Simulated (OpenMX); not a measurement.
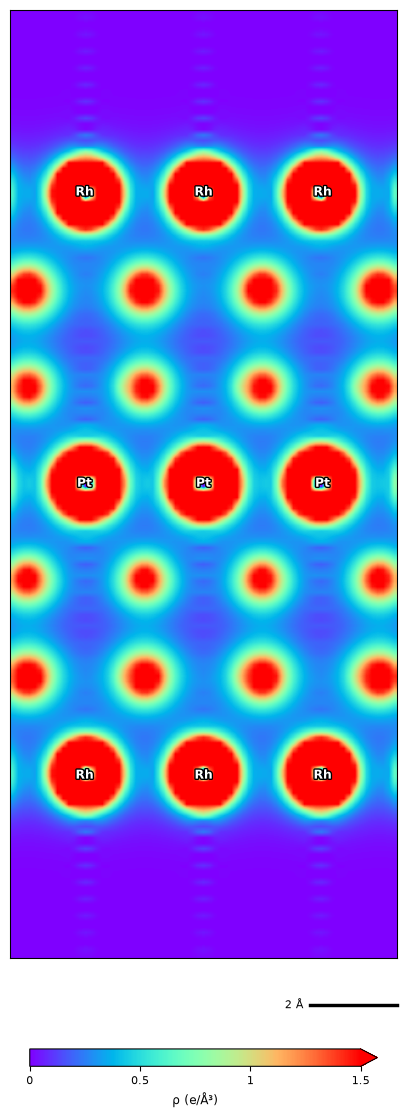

Pt3Rh4 (slab). Valence charge density (pseudo) on the (010) plane of the calculation cell, a cut from vacuum to vacuum.

Level of theory: OpenMX 3.8.5, Kohn-Sham DFT of a periodic cell, PBE, OpenMX 2013 PBE set.

The density is the valence pseudo-density of a pseudopotential calculation; it isn't the true density close to the nuclei.

**Read the bonding off the picture.**

The plane passes through Rh and Pt nuclei.
Atoms just off the plane (Pt, 0.8 Å away and Rh, 0.8 Å away) can leave unmarked features too.
Rh–Rh (2.74 Å): ρ at the midpoint is about 0.36 e/Å³.
Pt–Pt (2.74 Å): the density is about 0.44 e/Å³ at the midpoint.
The density dies away to nearly zero in the vacuum.

The PBE single point behind this (7 atoms in its input) needed 21 min of wall time on one thread of Arm Neoverse N1. The command was `openmx Pt3Rh4.dat -nt 1 > Pt3Rh4.std`. The host was shared with other jobs, which can slow a run.
